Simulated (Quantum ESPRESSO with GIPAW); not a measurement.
# CH₂ClF: ¹⁹F shift tensor and powder pattern

CH₂ClF (space group P2₁, No. 4). GIPAW with PBEsol, as programmed for Quantum ESPRESSO, gave the shielding tensors, after the atoms had been relaxed in the given cell. The plot shows what the F site would give in a powder that doesn't spin, from the shielding tensor alone; couplings to other nuclei are left out, and 3.5 ppm of broadening is added. No reference line is used, so all values count from the isotropic shift.

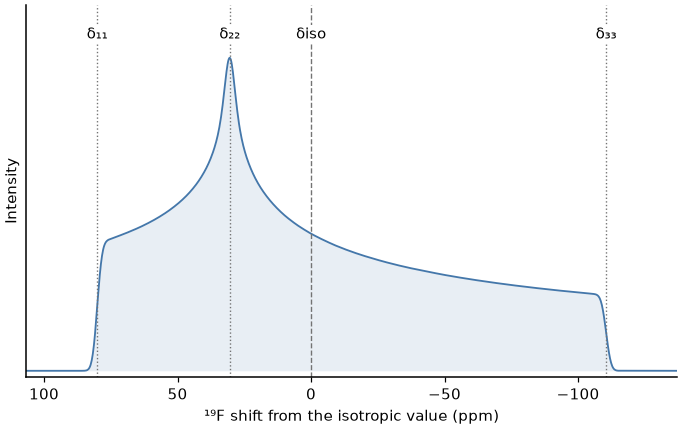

## Exercises

1. At which shifts do the tensor's principal values lie?
2. Where would the line stand under fast magic-angle spinning?
3. How large is the span?

## Answers

1. 80.1, 30.4 and −110.5 ppm: the two ends and the peak between them.
2. At zero, their mean.
3. 190.6 ppm.

Each F atom has one C at 1.38 Å.

Values given without a source come from calculations.

Wall times in the study that this comes from, which may hold more runs than are used here (PBEsol, H2CClF, 10 atoms, k-mesh 3×4×2, cutoff 55 Ry), all on 4 MPI ranks of Arm Neoverse V1, shared host:

| program | run | wall time |
| --- | --- | --- |
| Quantum ESPRESSO | SCF | 21 s |
| Quantum ESPRESSO's gipaw.x | NMR shieldings | 93 s |

Each time is that of one step. Some steps read the files of earlier runs, which need not all be listed here.

[This study's Quantum ESPRESSO runs used a patched development version (8.0dev).]
